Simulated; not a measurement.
# Zn2N: one candidate of a structure search

Aim: relax a trial structure of Zn2N and see where it ends.

Program: an electronic-structure code. Level of theory: DFT PBE, scalar-relativistic, plane waves, PAW. These are calculated values, not measurements.

1 further run of the same task is left out (it didn't finish).

## 1. The structure to begin with

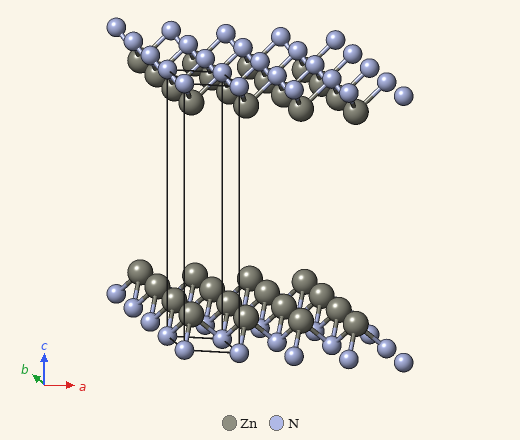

The starting structure, seen slightly off an axis (zinc grey, nitrogen light blue). 4×4×1 cells are drawn. Atoms on the faces are drawn again on the opposite ones.

Coordinates:

```cif
data_structure
_symmetry_space_group_name_H-M 'P-6m2'
_symmetry_Int_Tables_number 187
_cell_length_a 2.3138
_cell_length_b 2.3138
_cell_length_c 11.3888
_cell_angle_alpha 90.000
_cell_angle_beta 90.000
_cell_angle_gamma 120.000
_cell_volume 52.80
loop_
_atom_site_label
_atom_site_type_symbol
_atom_site_symmetry_multiplicity
_atom_site_Wyckoff_symbol
_atom_site_fract_x
_atom_site_fract_y
_atom_site_fract_z
_atom_site_occupancy
Zn1 Zn 2 h 0.33333 0.66667 0.89786 1
N1 N 1 a 0.00000 0.00000 0.00000 1
```

Recipe of the guess: species swapped into a database cell of Te2Mo (P-6m2, No. 187), with Zn on the Te sites and N on the Mo sites. The dimensions are guesses.

## 2. Probe: one point on a coarse mesh

The input, input.yaml:

```yaml
crystal:
  lattice:
    - [2.313771, 0.0, 0.0]
    - [-1.1568855, 2.00378446, 0.0]
    - [0.0, 0.0, 11.38876527]
  atoms:
    - { symbol: Zn, position: [0.33333333, 0.66666667, 0.89785546] }
    - { symbol: Zn, position: [0.33333333, 0.66666667, 0.10214454] }
    - { symbol: "N", position: [0.0, 0.0, 0.0] }
basis:
  ecutwfc: 420
kpoints:
  mp_grid: { grid: [12, 12, 2] }
hamiltonian:
  xc: pbe
scf:
  occupations: { method: gaussian, width: 0.1 }
  lower_state_search: "off"
output:
  forces: true
  stress: true
  eigenvalues: true
```

Launch:

```sh
$ dft run input.yaml --threads 1 --pin off --max-ram 2048MiB --backend cpu --events-out ev --progress --plain --runs-dir out
```

What it wrote, cut to the lines that bear on the results:

```text
[...]
SCF converged after 8 iterations
Free energy (F): -7012.593949 eV
[...]
E sigma→0 (E₀):  -7012.589073 eV
Entropy (-TS):   -0.009752 eV (-3.251 meV/atom)
Fermi energy:    6.321056 eV
[...]
--- Forces (eV/Å), atoms counted from 1 ---
  atom   1  Zn    -0.00000000     0.00000000   -10.18330498
  atom   2  Zn    -0.00000000     0.00000000    10.18330498
  atom   3  N     -0.00000000     0.00000000     0.00000000
[...]
--- Stress (GPa, compression-positive) ---
       97.138952      -0.000000       0.000000
       -0.000000      97.138952       0.000000
        0.000000       0.000000      71.893235
  P = ⅓ Tr σ = 88.7237 GPa (887.237 kbar)
--- Band table (eV; the first three rows and the last of 38) ---
  k-point 0: bands = ["-16.1348", "-7.7646", "-4.7211", "-3.8197", "-3.8197", "-3.2519", "-3.2519", "-2.5348", "-2.5348", "-1.9670", "-1.9670", "-1.5957", "0.4922", "3.2839", "7.1986", "7.1986", "9.4817", "11.1257", "13.3376"]
[...]
```

Wall time 5.5 s (1 thread of Arm Neoverse V1, shared host); peak memory 0.33 GiB.

The probe gives pressure 88.7 GPa, largest force 10.18 eV/Å, gap on this mesh none (metal). A cheap, loose relaxation comes first.

## 3. Spin check on a coarse mesh

Changes to input.yaml since step 2:

```diff
@@ -8,3 +8,3 @@
     - { symbol: Zn, position: [0.33333333, 0.66666667, 0.10214454] }
-    - { symbol: "N", position: [0.0, 0.0, 0.0] }
+    - { symbol: "N", position: [0.0, 0.0, 0.0], spin: 1.0 }
 basis:
@@ -22 +22,4 @@
   eigenvalues: true
+  populations: true
+magnetization:
+  spin_polarized: true
```

Launch:

```sh
$ dft run input.yaml --threads 1 --pin off --max-ram 2048MiB --backend cpu --events-out ev --progress --plain --runs-dir out
```

What it wrote, cut to the lines that bear on the results:

```text
[...]
SCF converged after 19 iterations
Magnetization: -0.0000 μB (14.5000 up, 14.5000 down)
Absolute magnetization: 0.0000 μB (∫|ρ↑−ρ↓|, with the PAW one-centre terms)
Spin contamination: 0.0000 ħ² per cell (⟨S²⟩ above its minimum at these occupations)
[...]
--- Band table (eV; the first three rows and the last of 76) ---
  k-point 0 ↑: bands = ["-16.1344", "-7.7642", "-4.7206", "-3.8192", "-3.8192", "-3.2514", "-3.2514", "-2.5343", "-2.5343", "-1.9665", "-1.9665", "-1.5953", "0.4924", "3.2842", "7.1990", "7.1990", "9.4818", "11.1258", "13.3379"]
[...]
--- Löwdin populations: 3 sites ---
  site symbol       q [e]    m [muB]
     0     Zn     10.8162    -0.0000
     1     Zn     10.8162    -0.0000
     2      N      6.8567    -0.0000
  spilling = 0.017617 (of n_electrons = 29.000000)
```

It took 24 s on 1 thread of Arm Neoverse V1, shared host; peak memory 0.37 GiB.

By site:

```csv
atom,Löwdin electrons
Zn1,10.82
Zn2,10.82
N3,6.86
```

The Löwdin counts miss 0.51 of the 29 electrons, which the atomic orbitals do not span, so they are no charges.

The same cell is solved with trial moments on N. The largest site moment that stays is 0.00 μB and the cell's total 0.00 μB. The workflow keeps spin only above 0.25 μB on a site, so the next run goes without spin.

(Continued in part 2 of 3.)
